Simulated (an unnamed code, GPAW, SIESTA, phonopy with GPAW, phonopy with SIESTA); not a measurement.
**LiH (Fm-3m): zone-centre modes from displaced atoms**

Is this structure of LiH (Fm-3m) stable at the zone centre, and do the programs agree?

Method: DFT PBE, scalar-relativistic, plane waves, PAW (first level), in the unnamed code.

The database entry behind the starting cell differs from later determinations by our own check (the deuteride, about 0.2 % short), so it need not match the best structure at ambient conditions.

**1. Set-up**

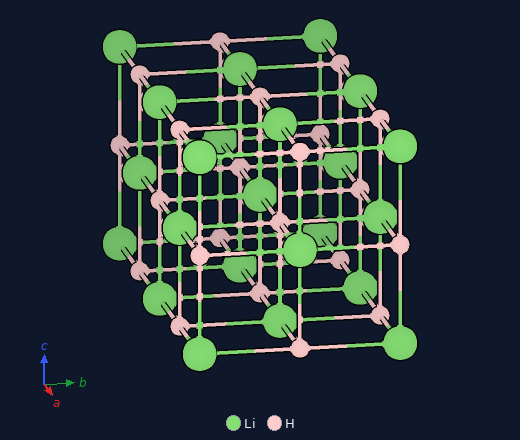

The cell as given, slightly off an axis (lithium green, hydrogen pink). 2×1×1 cells are drawn. This picture shows the conventional cell, with its axes. Some periodic images of atoms are drawn too.

**2. A probe with smearing**

A cheap run with smearing and empty bands tells whether the crystal has a gap, which sets the smearing width and the k meshes later on.

input.yaml

```yaml
crystal:
  lattice:
    - [-2.03675, 0.0, 2.03675]
    - [0.0, 2.03675, 2.03675]
    - [-2.03675, 2.03675, 0.0]
  atoms:
    - { symbol: Li, position: [0.0, 0.0, 0.0] }
    - { symbol: H, position: [0.5, 0.5, 0.5] }
kpoints:
  mp_grid: { grid: [8, 8, 8] }
hamiltonian:
  xc: pbe
scf:
  occupations: { method: gaussian, width: 0.1 }
output:
  forces: true
  stress: true
  eigenvalues: true
```

Launch:

```sh
> dft run input.yaml --threads 2 --pin off --max-ram 5120MiB --backend cpu --events-out ev --progress --plain --runs-dir out
```

Numbers of over 12 decimals in the logs are rounded to 6 here.

The program printed:

```text
Engine: dft, x86_64-unknown-linux-gnu
Pseudopotentials: kind: paw
Pseudopotential: Li, paw, valence charge 3, recommended cutoff 420 eV (normal), Li.paw
Pseudopotential: H, paw, valence charge 1, recommended cutoff 420 eV (normal), H.paw
Functional definition: PBE
  parameter kappa = 0.804
  parameter beta = 0.066725
  exchange = pbe_x(kappa = kappa, mu = beta*pi^2/3)
  correlation = pbe_c(beta = beta)
Crystal: 2 atoms, lattice volume = 16.898 Å³
Basis set: ecut = 420 eV, 331 PW (Γ), exchange–correlation on 40×40×40 points (8 copies of the dense FFT grid, shifted against one another)
Bands: 6, of which v1, the nominal top of the filled ones, is band 2 counted from 1 (1 counted from 0)
Symmetry: 48 space group operations
Space group: Fm-3m (ITA 225), of the structure as read, at distance tolerance 2.6e-5 Å
k-points: 29 of 512
Non-local potential: Li, projectors of the file, l = 0: 3, l = 1: 2, l = 2: 1
[...]
E_vpaw       = -13.360891  (= ΣTr[D̂ρ^β])
  E_aug_tail   = -0.001031  (compensation charges beyond the density's cutoff)
  E_ewald      = -92.592916
  E_smearing   = -0.000000  (= −TS)
  E_closure    = -0.000000  (closes the sum)
  Σ components = -221.387351   (vs F -221.387351, Δ=0.00e0)
--- Forces (eV/Å), atoms counted from 1 ---
  atom   1  Li     0.00000000     0.00000000     0.00000000
  atom   2  H     -0.00000000    -0.00000000    -0.00000000
  max |Σ_I F_I| component: 1.25e-30 eV/Å
--- Stress (GPa, compression-positive) ---
       -1.650570       0.000000      -0.000000
       -0.000000      -1.650570       0.000000
        0.000000       0.000000      -1.650570
  P = ⅓ Tr σ = -1.6506 GPa (-16.506 kbar)
--- Band table (eV; the first three rows and the last of 29) ---
  k-point 0: bands = ["-43.8335", "-4.7738", "15.9632", "17.8813", "17.8813", "17.8813"]
  k-point 1: bands = ["-43.8279", "-4.5024", "13.9140", "16.5412", "17.3567", "17.3567"]
  k-point 2: bands = ["-43.8143", "-3.7244", "9.9438", "15.0837", "16.6897", "16.6897"]
  k-point 28: bands = ["-43.7831", "0.2804", "5.7172", "5.7172", "11.8821", "17.6003"]
[key lines of the parts left out:]
SCF converged after 6 iterations
Free energy (F): -221.387351 eV
Fermi energy:    1.994481 eV
```

Elapsed: 0.26 s, on 2 threads of Intel Xeon Platinum 8488C (Sapphire Rapids), shared host; peak memory 0.3 GiB.

Worked out from the results:

```
pressure          : -1.651 GPa
gap on the k-mesh : 3.019 eV
volume per atom   : 8.449 Å³
```

A gap of 3.0 eV opens on this mesh, so the crystal is taken as an insulator; the start stands at -1.7 GPa.

**3. Relaxation**

Harmonic phonons need atoms free of forces, and the cell at zero pressure is wanted, so the reference level first brings cell and atoms to rest.

input.yaml, the sections that differ from step 2:

```yaml
scf:
  occupations: { method: gaussian, width: 0.02 }
relax:
  adjacent_minimum: "off"
  f_tol: 0.005
  max_steps: 80
  cell: { stress_tol: 0.05 }
# crystal, kpoints, hamiltonian, output: as in step 2
```

The program printed:

```text
[...]
Crystal: 2 atoms, lattice volume = 16.898 Å³
Basis set: ecut = 420 eV, 331 PW (Γ), exchange–correlation on 40×40×40 points (8 copies of the dense FFT grid, shifted against one another)
Bands: 6, of which v1, the nominal top of the filled ones, is band 2 counted from 1 (1 counted from 0)
Symmetry: 48 space group operations
[...]
k-points: 29 of 512
[...]
SCF iter   1: F=—  HF=-221.387307 eV  |F-HF|=—  |Δ(HF+E_count)|=         —  Δρ=9.08e-4  dr2=6.82e-5  ethr=1.77e-3  ⟨swp⟩=5.2  Hψ=1422  notcnv=0
[...]
SCF iter   6: F=-221.387351 eV  HF=-221.387351 eV  |F-HF|=1.08e-12  |Δ(HF+E_count)|=  7.62e-11  Δρ=1.30e-7  dr2=3.04e-12  ethr=3.62e-12  ⟨swp⟩=1.0  Hψ=493  notcnv=0
SCF 1 converged in 6 iterations: F = -221.387351 eV  dr2 = 3.04e-12
[...]
relax step   1: F+E_penalty+E_count = -221.38735057 eV  Δ(F+E_penalty+E_count) = +0.000e0 eV  max|allowed force component| = 1.816e-30 eV/Å  Δτ_max = 0.0000 Å  P = -1.651 GPa  Ω = 16.898 Å³  (6 SCF iters, dr2 threshold 1.00e-7 eV, accepted)
[...]
relax step   2: F+E_penalty+E_count = -221.39180035 eV  Δ(F+E_penalty+E_count) = -4.450e-3 eV  max|allowed force component| = 4.525e-31 eV/Å  Δτ_max = 0.0000 Å  P = -0.418 GPa  Ω = 16.282 Å³  energy of the carried Pulay correction = +4.072e-4 eV  (4 SCF iters, dr2 threshold 2.00e-7 eV, accepted)
[...]
relax step   4: F+E_penalty+E_count = -221.39166629 eV  Δ(F+E_penalty+E_count) = +5.163e-4 eV  max|allowed force component| = 3.842e-31 eV/Å  Δτ_max = 0.0000 Å  P = +0.009 GPa  Ω = 16.083 Å³  stress off target by 9.19e-3 GPa  SCF on the basis re-selected at this cell (its energy is not comparable with the rows above)  (4 SCF iters)
basis re-selected at this cell: Δ(F+E_penalty+E_count) = +5.163e-4 eV, ΔP = -0.014 GPa vs the last step (what re-selecting the basis moved, of the pressure what is left beyond the Pulay correction that the steps carried, after the strain that the cell walked since its last selection, with what the two solves' SCF thresholds leave and, on support functions, any second-order correction that the steps lacked; it is no m [...]
SCF converged after 4 iterations
Free energy (F): -221.391666 eV
[...]
Internal energy: -221.391666 eV  (E = F + TS)
E sigma→0 (E₀):  -221.391666 eV
Fermi energy:    2.234879 eV
[...]
--- Stress (GPa, compression-positive) ---
        0.009190       0.000000       0.000000
       -0.000000       0.009190       0.000000
       -0.000000       0.000000       0.009190
  P = ⅓ Tr σ = 0.0092 GPa (0.092 kbar)
--- Band table (eV; the first three rows and the last of 29) ---
[...]
--- Relaxed structure (3 steps of the walk, 3 accepted, 1 SCFs on fresh bases) ---
  F+E_penalty+E_count = -221.39166629 eV   max|allowed force component| = 3.842e-31 eV/Å   (the final SCF, on the basis selected at the relaxed cell)
  cell:  # Å, volume = 16.0830 Å³
    - [-2.003451, 0, 2.003451]
    - [0, 2.003451, 2.003451]
    - [-2.003451, 2.003451, 0]
  atoms:
    - { symbol: Li, position: [0, 0, 0] }
    - { symbol: H, position: [0.5, 0.5, 0.5] }
```

Wall time 0.84 s (2 threads); peak memory 0.33 GiB.

Step by step:

```
step  energy less that of the first step (eV)  largest force component (eV/Å)  pressure (GPa)  volume (Å³)
   1                                   0.0000                          0.0000           -1.65        16.90
   2                                  -0.0044                          0.0000           -0.42        16.28
   3                                  -0.0048                          0.0000            0.02        16.08
  4*                                  -0.0043                          0.0000            0.01        16.08
```

Relaxation steps marked * repeat the geometry before them on a plane-wave basis chosen anew for their cell, so energy and pressure can jump there.

Forces are held to the 48 operations that the run works with; a distortion that breaks them can't arise in this run.

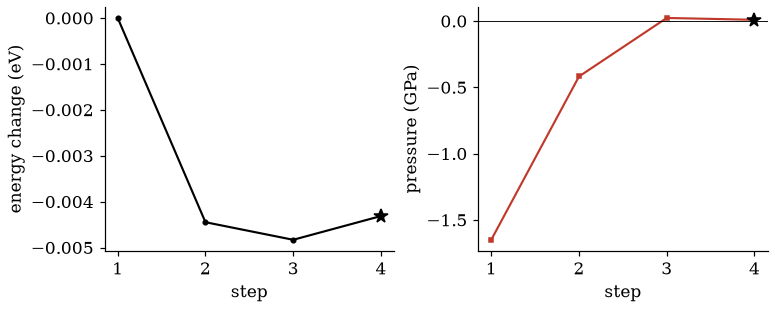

Energy and pressure along the relaxation. Stars mark steps on a basis chosen anew.

```
conventional cell, symmetrised  before  after  change
                         a (Å)   4.074  4.007  -1.6 %
                         b (Å)   4.074  4.007  -1.6 %
                         c (Å)   4.074  4.007  -1.6 %
              volume (Å³/atom)    8.45   8.04  -4.8 %
```

Final coordinates:

```xyz
2
Lattice="-2.0035 0.0000 2.0035 0.0000 2.0035 2.0035 -2.0035 2.0035 0.0000" Properties=species:S:1:pos:R:3 pbc="T T T"
Li    0.0000    0.0000    0.0000
H    -2.0035    2.0035    2.0035
```

Worked out from the results:

```
pressure          : 0.009190 GPa
gap on the k-mesh : 2.984 eV
volume per atom   : 8.041 Å³
```

**4. Tight relaxation**

Linear response wants forces and stress near zero, so the relaxation is tightened. Mesh or smearing change with it, which can move the cell a little.

input.yaml, the sections that differ from step 3:

```yaml
crystal:
  lattice:
    - [-2.0034511003, 0.0, 2.0034511003]
    - [0.0, 2.0034511003, 2.0034511003]
    - [-2.0034511003, 2.0034511003, 0.0]
  atoms:
    - { symbol: Li, position: [0.0, 0.0, 0.0] }
    - { symbol: H, position: [0.5, 0.5, 0.5] }
scf:
  occupations: { method: fixed }
relax:
  adjacent_minimum: "off"
  f_tol: 0.001
  max_steps: 60
  cell: { stress_tol: 0.01 }
# kpoints, hamiltonian, output: as in step 3
```

The program printed:

```text
[...]
Crystal: 2 atoms, lattice volume = 16.083 Å³
Basis set: ecut = 420 eV, 331 PW (Γ), exchange–correlation on 40×40×40 points (8 copies of the dense FFT grid, shifted against one another)
Bands: 6, of which v1, the nominal top of the filled ones, is band 2 counted from 1 (1 counted from 0)
Symmetry: 48 space group operations
[...]
k-points: 29 of 512
[...]
SCF iter   1: F=—  HF=-221.391613 eV  |F-HF|=—  |Δ(HF+E_count)|=         —  Δρ=9.38e-4  dr2=6.55e-5  ethr=1.77e-3  ⟨swp⟩=3.5  Hψ=1213  notcnv=0  defer=47
[...]
SCF iter   6: F=-221.391666 eV  HF=-221.391666 eV  |F-HF|=1.42e-13  |Δ(HF+E_count)|=  2.95e-11  Δρ=7.29e-8  dr2=8.60e-13  ethr=1.00e-12  ⟨swp⟩=3.6  Hψ=897  notcnv=0
SCF 1 converged in 6 iterations: F = -221.391666 eV  dr2 = 8.60e-13
[...]
relax step   1: F+E_penalty+E_count = -221.39166629 eV  Δ(F+E_penalty+E_count) = +0.000e0 eV  max|allowed force component| = 6.261e-31 eV/Å  Δτ_max = 0.0000 Å  P = +0.009 GPa  Ω = 16.083 Å³  (6 SCF iters, dr2 threshold 1.00e-7 eV, accepted)
[...]
SCF 2 converged in 6 iterations: F = -221.391666 eV  dr2 = 6.20e-13
relax step   2: F+E_penalty+E_count = -221.39166629 eV  Δ(F+E_penalty+E_count) = -5.684e-14 eV  max|allowed force component| = 4.294e-31 eV/Å  Δτ_max = 0.0000 Å  P = +0.009 GPa  Ω = 16.083 Å³  stress off target by 9.19e-3 GPa  SCF on the basis re-selected at this cell (its energy is not comparable with the rows above)  (6 SCF iters)
basis re-selected at this cell: Δ(F+E_penalty+E_count) = -5.684e-14 eV, ΔP = +0.000 GPa vs the last step (what re-selecting the basis moved, of the pressure what is left beyond the Pulay correction that the steps carried, after the strain that the cell walked since its last selection, with what the two solves' SCF thresholds leave and, on support functions, any second-order correction that the steps lacked; it is no  [...]
SCF converged after 6 iterations
Free energy (F): -221.391666 eV
[...]
Internal energy: -221.391666 eV  (E = F + TS)
E sigma→0 (E₀):  -221.391666 eV
Fermi energy:    0.742791 eV
[...]
--- Stress (GPa, compression-positive) ---
        0.009186      -0.000000      -0.000000
        0.000000       0.009186       0.000000
       -0.000000       0.000000       0.009186
  P = ⅓ Tr σ = 0.0092 GPa (0.092 kbar)
--- Band table (eV; the first three rows and the last of 29) ---
[...]
--- Relaxed structure (1 steps of the walk, 1 accepted, 1 SCFs on fresh bases) ---
[...]
cell:  # Å, volume = 16.0830 Å³
    - [-2.0034511003, 0.0, 2.0034511003]
    - [0.0, 2.0034511003, 2.0034511003]
    - [-2.0034511003, 2.0034511003, 0.0]
  atoms:
    - { symbol: Li, position: [0.0, 0.0, 0.0] }
    - { symbol: H, position: [0.5, 0.5, 0.5] }
```

Wall time 0.46 s (2 threads); peak memory 0.31 GiB; 0.72 s of CPU time.

Little changed from the start: no atom moved by 0.005 Å and no cell edge by 0.1 %.

Worked out from the results:

```
pressure : 0.009186 GPa
```

The pressure is down to 0.009 GPa, small enough for phonons.

**5. Linear response in the unnamed code**

Linear response needs no supercell and no finite shift, so it serves as the reference. The response to a field is asked too, for the Born charges and infrared strengths.

input.yaml, the sections that differ from step 4:

```yaml
output:
  eigenvalues: true
phonons:
  method: dfpt
  dielectric: true
  rigid_motions: translations
# crystal, kpoints, hamiltonian, scf: as in step 4
# relax: removed
```

The program printed:

```text
[...]
Crystal: 2 atoms, lattice volume = 16.083 Å³
Basis set: ecut = 420 eV, 331 PW (Γ), exchange–correlation on 40×40×40 points (8 copies of the dense FFT grid, shifted against one another)
Bands: 6, of which v1, the nominal top of the filled ones, is band 2 counted from 1 (1 counted from 0)
Symmetry: 48 space group operations
k-points: 59 of 512 (irreducible under 8 space group operations, time reversal used)
[...]
SCF iter   1: F=—  HF=-221.391604 eV  |F-HF|=—  |Δ(HF+E_count)|=         —  Δρ=9.38e-4  dr2=6.56e-5  ethr=1.77e-3  ⟨swp⟩=3.5  Hψ=2468  notcnv=0  defer=102
[...]
SCF iter   6: F=-221.391666 eV  HF=-221.391666 eV  |F-HF|=2.84e-14  |Δ(HF+E_count)|=  4.69e-12  Δρ=6.86e-8  dr2=8.04e-13  ethr=1.00e-12  ⟨swp⟩=3.9  Hψ=1840  notcnv=0
SCF 1 converged in 6 iterations: F = -221.391666 eV  dr2 = 8.04e-13
[...]
DFPT response loops at Γ: preconditioner auto → none (the input reference at scf.mixing.eps_inf says where Resta's filter doesn't serve); β = 0.50; Broyden in place of MSR1
── the response to a field inside a basis, on 10×10×10 k-points: an SCF that follows is theirs, and a resumed run solves both again ──
Bands: 3, of which v1, the nominal top of the filled ones, is band 2 counted from 1 (1 counted from 0)
k-points: 110 of 1000 (irreducible under 12 space group operations)
[...]
Eigensolver: Dense (110 Hₖ)
SCF iter   1: F=—  HF=-221.392300 eV  |F-HF|=—  |Δ(HF+E_count)|=         —  Δρ=2.73e-4  dr2=1.45e-6  ethr=1.00e-1
[...]
SCF iter   3: F=-221.392305 eV  HF=-221.392305 eV  |F-HF|=7.38e-10  |Δ(HF+E_count)|=   1.49e-6  Δρ=2.99e-6  dr2=1.87e-10  ethr=9.53e-9
SCF 1 converged in 3 iterations: F = -221.392305 eV  dr2 = 1.87e-10
[...]
WARN: field response: ε∞ stands inside a basis, on 10×10×10 points; the force constants stand on the 8×8×8 k-mesh, whose period is 12.24 times the interband length at k = (0.0000, -0.5000, -0.5000), direct gap 2.984 eV, under 14: take them and everything formed from them as unconverged, and compare with a denser kpoints.mp_grid
SCF converged after 6 iterations
Free energy (F): -221.391666 eV
[...]
Internal energy: -221.391666 eV  (E = F + TS)
E sigma→0 (E₀):  -221.391666 eV
Fermi energy:    0.742789 eV
[...]
--- Band table (eV; the first three rows and the last of 59) ---
[...]
--- Phonons (Γ-DFPT): 2 representative perturbations + reference, on 59 of 512 k-points (Σ response iterations 7) ---
  k mesh reduced under 8 symmetry operations, with k and −k counted as one. Each operation leaves every solved perturbation unchanged. A smaller set is not considered because the run solves the response to a homogeneous field
  ASR residual: 2.311e-5 → 0.000e0 eV/Å²; symmetrization residual: 2.234e-7 eV/Å²
  ASR residual per site (eV/Å²): 5.94e-6 2.31e-5
  Γ frequencies (cm⁻¹): 0.00 0.00 0.00 584.57 584.57 584.57
  ε∞ (high-frequency dielectric tensor):
        4.377971    -0.000000    -0.000000
       -0.000000     4.377971    -0.000000
       -0.000000    -0.000000     4.377971
  ε⁰ (static dielectric tensor: ions relaxed, cell fixed):
       14.924403    -0.000000    -0.000000
       -0.000000    14.924403    -0.000000
       -0.000000    -0.000000    14.924403
  ε⁰ − ε∞ (ionic part):
       10.546432    -0.000000    -0.000000
       -0.000000    10.546432    -0.000000
       -0.000000    -0.000000    10.546432
  softest optical mode at Γ: 584.57 cm⁻¹; the repairs (sum rule, projections) moved no ω² at Γ by more than (2.57 cm⁻¹)²
  Born effective charges Z* (e; rows j = field, columns β = displacement):
    site 0:
         1.01823    0.00000   -0.00000
        -0.00000    1.01823   -0.00000
         0.00000   -0.00000    1.01823
    site 1:
        -1.01823   -0.00000    0.00000
         0.00000   -1.01823    0.00000
        -0.00000    0.00000   -1.01823
  Z* charge neutrality: 4.798e-4 e pre-enforcement
  solved inside a basis spanned on kpoints, on 10×10×10 k-points, its susceptibility summed on 14×14×14: ε∞ is read to err by 1.5e-2, Z* by 9.9e-3 e (field_mesh: kpoints solves on kpoints); Z* is corrected for what the basis lacks
  optical modes at Γ without the LO–TO term, one row a degenerate level:
      ω (cm⁻¹)  modes    IR ((D/Å)²/amu)
        584.57      3            81.5292
  optical modes at Γ + LO–TO along q̂ = [1.0000, 0.0000, 0.0000]:
      ω (cm⁻¹)  modes    IR ((D/Å)²/amu)
        584.57      2            54.3528
       1079.32      1            27.1764
  optical modes at Γ + LO–TO along q̂ = [0.0000, 1.0000, 0.0000]:
      ω (cm⁻¹)  modes    IR ((D/Å)²/amu)
        584.57      2            54.3528
       1079.32      1            27.1764
  optical modes at Γ + LO–TO along q̂ = [0.0000, 0.0000, 1.0000]:
      ω (cm⁻¹)  modes    IR ((D/Å)²/amu)
        584.57      2            54.3528
       1079.32      1            27.1764
```

Elapsed: 3.2 s, on 2 threads; peak memory 0.37 GiB; 5.7 s of CPU time.

Numbers from this step:

| Item | Value |
| --- | --- |
| sum-rule residual before enforcement | 2.31e-5 eV/Å² |
| miss of the charge sum rule | 4.80e-4 e |
| estimated error of the dielectric tensor | 0.01530 |
| estimated error of the Born charges | 0.009939 e |
| highest optical zone-centre mode (no LO-TO term) | 584.6 cm⁻¹ |
| lowest optical zone-centre mode | 584.6 cm⁻¹ |
| mean high-frequency dielectric constant | 4.378 |
| largest Born charge in size (third of the trace) | 1.018 e |
| mean static dielectric constant | 14.92 |
| highest mode moved by the LO-TO term | 1079 cm⁻¹ |

No LO-TO term; unit eigenvectors of the mass-weighted matrix. The modes at Γ (shares of kinetic energy by element, %):

```
mode  frequency (cm⁻¹)  symmetry  Li %  H %
   1               0.0       T1u    87   13
   2               0.0       T1u    87   13
   3               0.0       T1u    87   13
   4             584.6       T1u    13   87
   5             584.6       T1u    13   87
   6             584.6       T1u    13   87
```

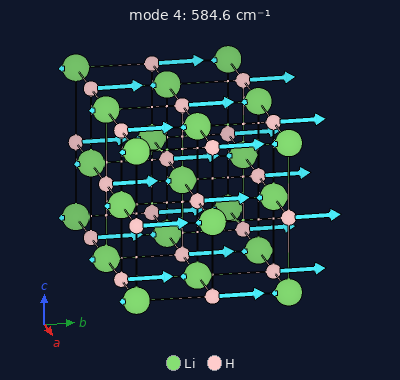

Displacement patterns of mode 4 at Γ; arrows are exaggerated. 2×1×1 conventional cells are drawn. Some periodic images of atoms are drawn too.

Transverse modes. Infrared lines, with heights relative to the strongest:

```
position (cm⁻¹)  label  IR intensity ((D/Å)²/amu), degenerate modes summed, relative
            585    T1u                                                           100
```

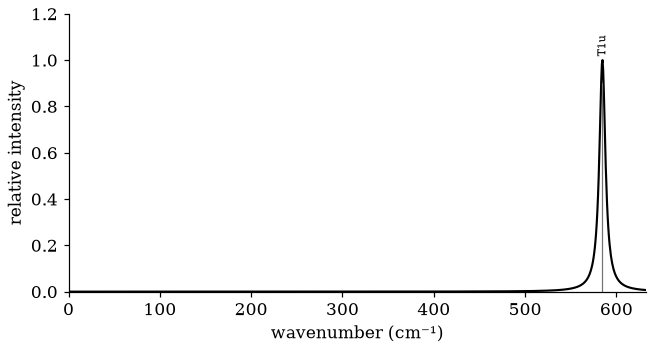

The infrared spectrum, broadened with Lorentzians of width 8 cm⁻¹; bars mark the lines.

The lowest optical mode at Γ lies at 585 cm⁻¹.

[end of part 1 of 3]

[Host names and launcher messages were left out of these logs when they were recorded.]

[Logs are printed without paths, hosts, clocks, repeated set-up lines and the standing remarks that a program may print on its own settings, such as how far it seeks lower states.]

[Hosts, paths, dates, database ids (printed as entryN), source tags and the programs' standing remarks are cut or masked in the printed files.]
